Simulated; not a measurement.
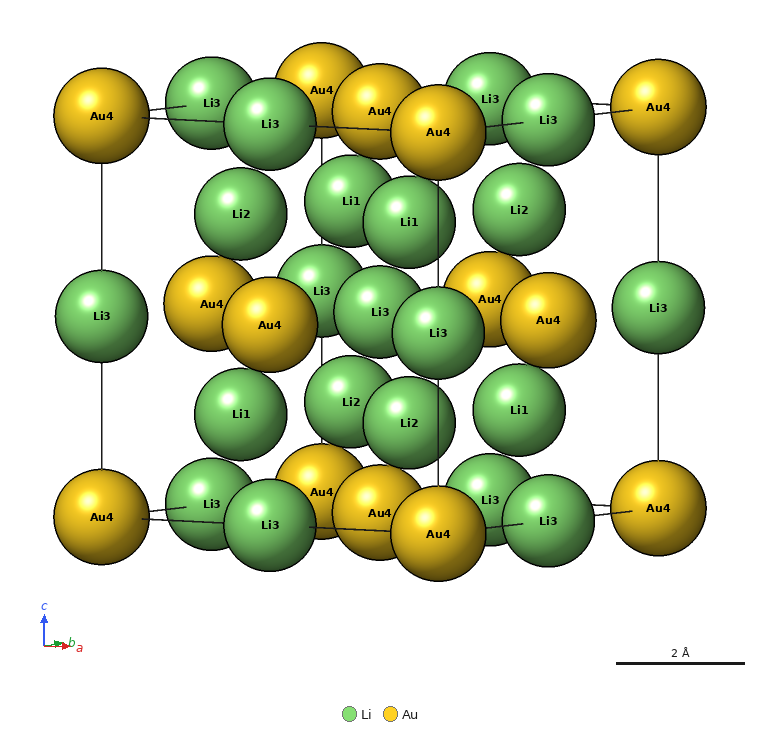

*The structure as given in the input (spheres-only view of the cell 4 times as large as that of the calculation, set on its symmetry axes, seen at an oblique angle; atoms are numbered from 1 in the order of the input). An atom can appear more than once, as a periodic image.*

# Li3Au: single-point calculation

System: Li3Au (4 atoms in the cell).
Method: DFT, r2SCAN, plane waves, PAW, no spin polarisation (unnamed code).

The structure derives from an entry of the Crystallography Open Database. Figures and captions count atoms from 1; the log counts them from 0 in places.

## Input file
```yaml
crystal:
  lattice:
    - [0.0, 3.1509999345, 3.1509999345]
    - [3.1509999345, 0.0, 3.1509999345]
    - [3.1509999345, 3.1509999345, 0.0]
  atoms:
    - { symbol: Li, position: [0.25, 0.25, 0.25] }
    - { symbol: Li, position: [0.75, 0.75, 0.75] }
    - { symbol: Li, position: [0.5, 0.5, 0.5] }
    - { symbol: Au, position: [0.0, 0.0, 0.0] }
  symmetry: { detect: false }
basis:
  ecutwfc: 500
  ecutrho_ratio: 8
kpoints:
  mp_grid: { grid: [10, 10, 10] }
hamiltonian:
  xc: r2scan
  pseudopotentials: { kind: paw, source: jth }
scf:
  occupations: { method: gaussian, width: 0.05 }
output:
  forces: true
  stress: true
  write_density: true
  write_potential: true
  elf: true
  volumetric_format: npy
```

Run on 4 threads of Arm Neoverse V1, 24 GiB of memory available, shared host.

Command:
```bash
dft run input.yaml --threads 4 --pin off --max-ram 9216MiB --backend cpu --events-out ev --progress --plain --runs-dir out
```

## Output
```
Warning: basis.ecutwfc = 500 eV is below the records' recommended 1170 eV, and the density's cutoff is lower with it unless basis.ecutrho_ratio is high enough to keep the records' density cutoff: compare with a run at a higher cutoff
Warning: basis.ecutrho_ratio = 8 (ecutrho = 4000 eV) is below the records' recommended 4680 eV
Warning: [file] the checks of this Li dataset prove no rule for summing its radial tables, as where they were carried onto another mesh than they were made on, and Gregory's rule is taken, under which a leading mesh point left out moves its sums only by what lay on the interval it spanned. That does not make them correct, and they differ from Quantum ESPRESSO's on this file; a re-export a fraction of a mesh step off can move them. hamiltonian.pseudopotentials.radial_quadrature: simpson_from_first_knot sums it by `pw.x`'s rule; on a PAW file no value gives `pw.x`'s numbers. What more to know: hamiltonian.pseudopotentials.radial_quadrature, in the input reference
Warning: [file] the checks of this Au dataset prove no rule for summing its radial tables, as where they were carried onto another mesh than they were made on, and Gregory's rule is taken, under which a leading mesh point left out moves its sums only by what lay on the interval it spanned. That does not make them correct, and they differ from Quantum ESPRESSO's on this file; a re-export a fraction of a mesh step off can move them. hamiltonian.pseudopotentials.radial_quadrature: simpson_from_first_knot sums it by `pw.x`'s rule; on a PAW file no value gives `pw.x`'s numbers. What more to know: hamiltonian.pseudopotentials.radial_quadrature, in the input reference
Engine: dft, aarch64-unknown-linux-gnu
Pseudopotentials: kind: paw
Pseudopotential: Li, paw, valence charge 3, recommended cutoff 1170 eV (normal), Li.paw
Pseudopotential: Au, paw, valence charge 11, recommended cutoff 750 eV (normal), Au.paw
Functional definition: r2SCAN
  parameter k0 = 0.174
  parameter k1 = 0.065
  parameter a1 = 4.9479
  exchange = r2scan_x(k0 = k0, k1 = k1, a1 = a1)
  correlation = r2scan_c
Crystal: 4 atoms, lattice volume = 62.571 Å³
Basis set: ecut = 500 eV, 1639 PW (Γ), exchange–correlation on 192×192×192 points (64 copies of the dense FFT grid, shifted against one another)
Bands: 14, of which v1, the nominal top of the filled ones, is band 10 counted from 1 (9 counted from 0)
Symmetry: 1 space group operations
k-points: 504 of 1000 (time reversal used)
Non-local potential: Li, projectors of the file, l = 0: 3, l = 1: 2
Non-local potential: Au, projectors of the file, l = 0: 2, l = 1: 2, l = 2: 2
PAW form: soft (Blöchl's): semilocal exchange-correlation on the pseudo side does not see the compensation charge
PAW frozen core: Au, regenerated for the run's functional (the file was generated under x = pbe(κ = 0.804, μ = 0.2195149727645171), c = pbe(β = 0.06672455060314922))
PAW one-centre angular grid: Li, 302 points (default); XC on 160 Gauss nodes
PAW one-centre angular grid: Au, 590 points (default); XC on 160 Gauss nodes
Initial density: superposition of atomic densities (chi_scale 0.1, normalization cell, long waves kept (reshape's long-wave potential 0.00 eV rms))
Initial wavefunctions: pseudopotential atomic-orbital guess
Functional: x = r2scan, c = r2scan; τ floored in thin density (d = 2e-4 eV/Å³)
SCF iter   1: F=—  HF=-11179.615255 eV  |F-HF|=—  |Δ(HF+E_count)|=         —  Δρ=9.62e-2  dr2=1.11e1  dr2_τ=3.90e-1  ethr=3.10e-3  ⟨swp⟩=5.8  Hψ=49645  notcnv=0
preconditioner: auto → Kerker (q_TF=auto, 2.256 Å⁻¹)  [metal: Δε(μ)=0.014 eV  Ē_g=6.180 eV  σ=0.050 eV  W_gap=0.16  n_scr=14 (ndim 8)  ℏωp=17.6 eV  f_vac=0.000  D(μ)=2.34/eV (n_scr^D=14)]
SCF iter   2: F=—  HF=-11178.342157 eV  |F-HF|=—  |Δ(HF+E_count)|=    1.27e0  Δρ=3.56e-2  dr2=2.15e-1  dr2_τ=2.42e0  ethr=3.10e-3  ⟨swp⟩=4.0  Hψ=24814  notcnv=0  defer=90
SCF iter   3: F=—  HF=-11177.937589 eV  |F-HF|=—  |Δ(HF+E_count)|=   4.05e-1  Δρ=2.71e-2  dr2=7.94e-1  dr2_τ=8.68e-1  ethr=1.08e-3  ⟨swp⟩=4.2  Hψ=25924  notcnv=0  defer=84
SCF iter   4: F=—  HF=-11177.778763 eV  |F-HF|=—  |Δ(HF+E_count)|=   1.59e-1  Δρ=6.70e-3  dr2=3.00e-2  dr2_τ=3.12e-3  ethr=1.08e-3  ⟨swp⟩=2.1  Hψ=12612  notcnv=0  defer=84
SCF iter   5: F=—  HF=-11177.831323 eV  |F-HF|=—  |Δ(HF+E_count)|=   5.26e-2  Δρ=4.64e-3  dr2=3.36e-3  dr2_τ=2.00e-2  ethr=1.50e-4  ⟨swp⟩=3.7  Hψ=21220  notcnv=0  defer=84
SCF iter   6: F=—  HF=-11177.832639 eV  |F-HF|=—  |Δ(HF+E_count)|=   1.32e-3  Δρ=2.37e-3  dr2=1.01e-3  dr2_τ=3.56e-3  ethr=1.68e-5  ⟨swp⟩=2.0  Hψ=9568  notcnv=0  defer=84
SCF iter   7: F=—  HF=-11177.831717 eV  |F-HF|=—  |Δ(HF+E_count)|=   9.22e-4  Δρ=7.48e-4  dr2=1.16e-4  dr2_τ=7.94e-4  ethr=5.04e-6  ⟨swp⟩=2.3  Hψ=10955  notcnv=0  defer=84
SCF iter   8: F=—  HF=-11177.831700 eV  |F-HF|=—  |Δ(HF+E_count)|=   1.72e-5  Δρ=2.65e-4  dr2=1.09e-5  dr2_τ=2.65e-5  ethr=5.80e-7  ⟨swp⟩=2.0  Hψ=9995  notcnv=0  defer=84
SCF iter   9: F=—  HF=-11177.831705 eV  |F-HF|=—  |Δ(HF+E_count)|=   5.42e-6  Δρ=6.75e-5  dr2=8.22e-7  dr2_τ=1.74e-6  ethr=5.43e-8  ⟨swp⟩=2.6  Hψ=10844  notcnv=0  defer=84
SCF iter  10: F=-11177.831705 eV  HF=-11177.831705 eV  |F-HF|=6.50e-9  |Δ(HF+E_count)|=   3.14e-8  Δρ=3.60e-6  dr2=5.55e-9  dr2_τ=6.36e-10  ethr=5.00e-10  ⟨swp⟩=11.1  Hψ=68341  notcnv=0
SCF 1 converged in 10 iterations: F = -11177.831705 eV  dr2 = 5.55e-9
  greatest PAW one-centre occupation: 0.992 electrons in one spin orbital (limit 2), on the Li atom at site 1 (counted from 0), in its partial waves of l = 0
```

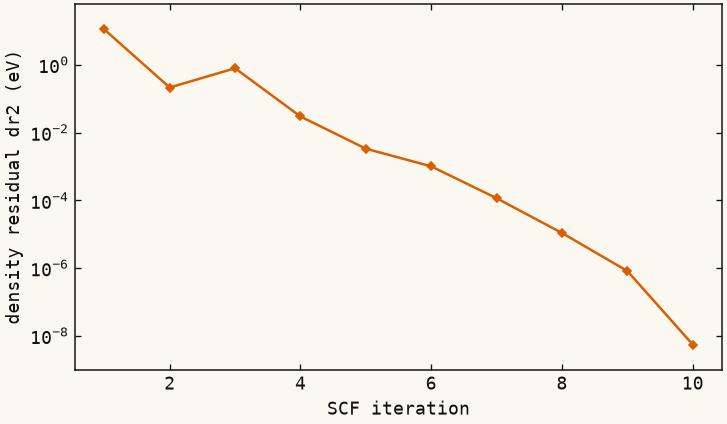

*Convergence of the self-consistent field: density residual dr2 against the SCF iteration.*

The residual comes down, with one marked jump up, by a factor of about 4, at step 3.

```
SCF converged after 10 iterations
Free energy (F): -11177.831705 eV
Harris-Foulkes:  -11177.831705 eV  (|F-HF|=6.50e-9)
Internal energy: -11177.830740 eV  (E = F + TS)
E sigma→0 (E₀):  -11177.831223 eV
Entropy (-TS):   -0.000966 eV (-0.241 meV/atom)
Fermi energy:    5.756673 eV
--- Per-component energies (eV) ---
  E_band       = -227.304178
  E_kinetic    = 363.196220
  E_local      = -791.353894  (includes V_loc(G=0)·N_el)
  E_nonlocal   = -57.182976
  E_hartree    = 307.300991
  E_xc         = -125.416043
  E_vxc        = -175.598791  (∫ρ·V_xc dr)
  E_paw        = -9841.757526  (= ΣΔE_a)
  E_vpaw       = -193.976515  (= ΣTr[D̂ρ^β])
  E_aug_tail   = -0.000024  (compensation charges beyond the density's cutoff)
  E_vtau       = 13.010166  (kinetic-family band-sum trace: ∫τ·v_τ [+ j·A + Jᵃ·Aᵃ] dr)
  E_ewald      = -1033.729129
  E_core_change = 1.111642  (= ΣΔE_core)
  E_smearing   = -0.000966  (= −TS)
  E_closure    = -0.000000  (closes the sum)
  Σ components = -11177.831705   (vs F -11177.831705, Δ=0.00e0)
--- Forces (eV/Å), atoms counted from 1 ---
  atom   1  Li     0.00000009     0.00000001    -0.00000005
  atom   2  Li    -0.00000004    -0.00000001     0.00000004
  atom   3  Li     0.00000001    -0.00000001    -0.00000001
  atom   4  Au     0.00000006    -0.00000003    -0.00000004
  max |Σ_I F_I| component: 1.13e-7 eV/Å
--- Stress (GPa, compression-positive) ---
       -0.699126       0.000000       0.000000
        0.000000      -0.699127      -0.000000
        0.000000      -0.000000      -0.699126
  P = ⅓ Tr σ = -0.6991 GPa (-6.991 kbar)
--- Band table (eV; the first three rows and the last of 504) ---
  k-point 0: bands = ["-42.2893", "-41.6714", "-41.6593", "-0.6487", "0.9833", "0.9833", "0.9833", "1.3595", "1.3595", "9.9988", "9.9988", "9.9988", "12.0591", "12.0591"]
  k-point 1: bands = ["-42.2879", "-41.6702", "-41.6581", "-0.5523", "0.9914", "1.0039", "1.0039", "1.3497", "1.3497", "8.8673", "9.8282", "9.8282", "12.3335", "12.3335"]
  k-point 2: bands = ["-42.2877", "-41.6695", "-41.6591", "-0.2793", "1.0302", "1.0436", "1.0436", "1.3413", "1.3413", "7.1405", "9.5062", "9.5062", "11.9131", "11.9131"]
  k-point 503: bands = ["-42.2868", "-41.6647", "-41.6641", "0.4580", "1.0196", "1.0196", "1.4711", "1.4711", "1.9046", "3.5126", "8.9217", "8.9217", "10.6800", "10.6800"]
```

## File v_z.tsv
```
# z_ang	v_es[eV]	v_tot[eV]
# format = dft-planar-average/11
# xc	r2scan
# density_cutoff_ev	4000
# datasets	Li=:gregory:soft	Au=:gregory:soft:shift=0
# lattice	0.000000000	3.150999935	3.150999935
# lattice	3.150999935	0.000000000	3.150999935
# lattice	3.150999935	3.150999935	0.000000000
# sites	4
# site	3	1.575499967	1.575499967	1.575499967
# site	3	4.726499902	4.726499902	4.726499902
# site	3	3.150999935	3.150999935	3.150999935
# site	79	0.000000000	0.000000000	0.000000000
0.000000	-5.284198e-1	-1.073105e1
0.092837	-4.723757e-1	-1.068421e1
0.185674	-3.081783e-1	-1.052584e1
0.278512	-3.611858e-2	-1.023994e1
0.371349	3.437691e-1	-9.794856e0
0.464186	8.103543e-1	-9.265197e0
0.557023	1.348854e0	-8.801941e0
0.649861	1.942568e0	-8.295814e0
0.742698	2.560771e0	-7.634043e0
0.835535	3.169940e0	-6.962091e0
0.928372	3.735020e0	-6.290247e0
1.021209	4.222094e0	-5.569400e0
1.114047	4.606439e0	-4.902119e0
1.206884	4.872193e0	-4.333103e0
1.299721	5.017675e0	-3.878872e0
1.392558	5.073189e0	-3.491355e0
1.485396	5.076306e0	-3.092411e0
1.578233	5.062488e0	-2.791198e0
1.671070	5.071268e0	-2.624680e0
1.763907	5.127891e0	-2.518977e0
1.856745	5.216864e0	-2.520727e0
1.949582	5.305837e0	-2.499226e0
2.042419	5.377296e0	-2.331650e0
2.135256	5.420743e0	-2.251634e0
2.228093	5.434726e0	-2.277588e0
2.320931	5.420743e0	-2.251634e0
2.413768	5.377296e0	-2.331650e0
2.506605	5.305837e0	-2.499226e0
2.599442	5.216864e0	-2.520727e0
2.692280	5.127891e0	-2.518977e0
2.785117	5.071268e0	-2.624680e0
2.877954	5.062488e0	-2.791198e0
2.970791	5.076306e0	-3.092411e0
3.063628	5.073189e0	-3.491355e0
3.156466	5.017675e0	-3.878872e0
3.249303	4.872193e0	-4.333103e0
3.342140	4.606439e0	-4.902119e0
3.434977	4.222094e0	-5.569400e0
3.527815	3.735020e0	-6.290247e0
3.620652	3.169940e0	-6.962091e0
3.713489	2.560771e0	-7.634043e0
3.806326	1.942568e0	-8.295814e0
3.899163	1.348854e0	-8.801941e0
3.992001	8.103543e-1	-9.265197e0
4.084838	3.437691e-1	-9.794856e0
4.177675	-3.611858e-2	-1.023994e1
4.270512	-3.081783e-1	-1.052584e1
4.363350	-4.723757e-1	-1.068421e1
```

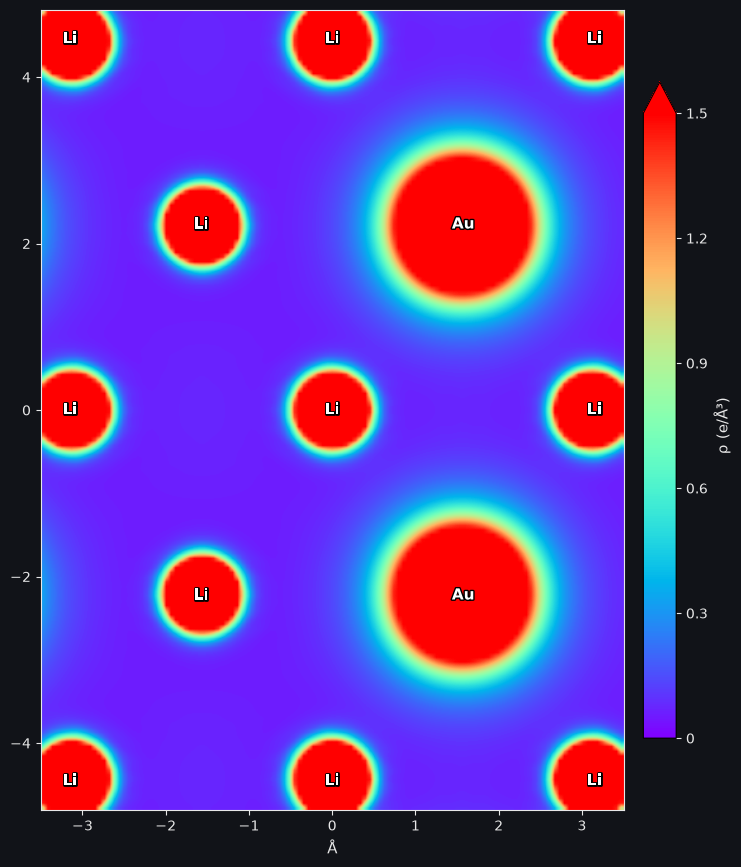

*Valence electron density on the (011) plane of the conventional cell.*

The section cuts through Li and Au sites. Li–Li (2.73 Å): the density is about 0.06 e/Å³ at the midpoint. Li–Au (2.73 Å): ρ is about 0.23 e/Å³ halfway. Away from the nuclei the density in this plane falls to 0.05 e/Å³ at its lowest. Core electrons are frozen (PAW), so the fields are smoothed inside the atomic spheres.

## Results in brief

| quantity | value |
| --- | --- |
| outcome | converged |
| space group (tolerance 0.01 Å) | Fm-3m (225) |
| electrons treated | 20 |
| free energy | −11177.8317 eV |
| Fermi energy | 5.757 eV |
| pressure | −0.70 GPa |
| largest force (length of the vector) | under 0.001 eV/Å |
| wall time | 53 s (CPU time 3.5 min) |
| peak memory | 1.2 GiB |

## Notes

Settings chosen away from the usual ones: basis.ecutrho_ratio = 8, crystal.symmetry = {"detect": false}, hamiltonian.pseudopotentials = {"kind": "paw", "source": "jth"}. Notes on the run: the cutoff is below the recommended one. Spin–orbit coupling is left out, which matters for Au.
